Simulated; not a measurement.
# Monte Carlo simulation of the spins in EuSi₂

EuSi₂ in the hexagonal space group P6/mmm, a = 4.052 Å and c = 4.482 Å. Classical Heisenberg spins (800 of them), simulated by Monte Carlo with exchange couplings computed with LDA with a Hubbard term (U − J = 6.0 eV on Eu, a chosen value on which the result depends).

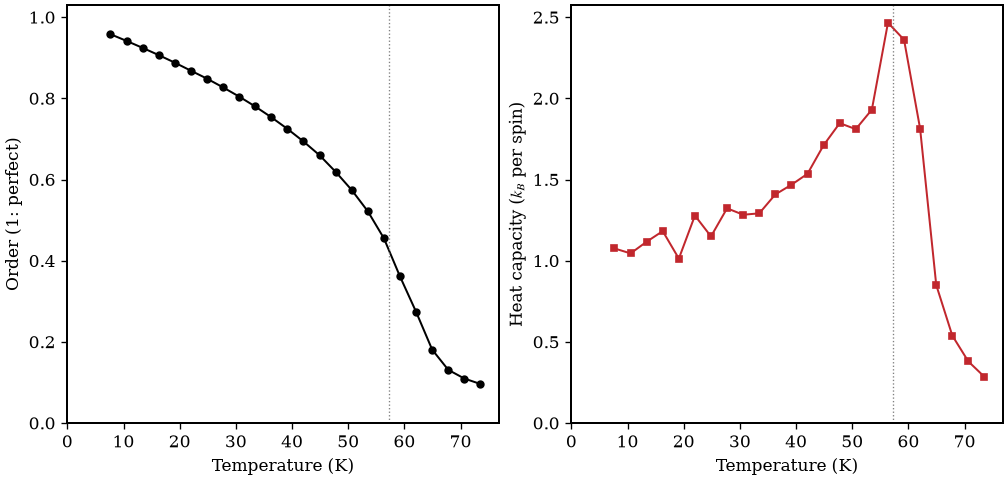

The heat capacity peaks near 57 K, where the antiferromagnetic order breaks down. Mean-field theory with the same couplings puts the transition at 70 K, about 20 % higher, because it leaves out the fluctuations of neighbouring spins. Couplings and temperature belong to the order that was computed; the real material may order differently. Above the peak a little order remains because the simulated piece of crystal is finite, and the scatter of the points is statistical. Towards low temperature the heat capacity tends to one k_B per spin, not to zero: the spins are classical vectors.

Measured cost: 9.6 min on 2 threads of Arm Neoverse V2, shared host (SCF, exchange couplings and bands, from a saved state, LDA+U, spin-polarised, EuSi2, 6 atoms, k-mesh 10×10×4, cutoff 420 eV). The earlier runs whose files it reads are not counted.
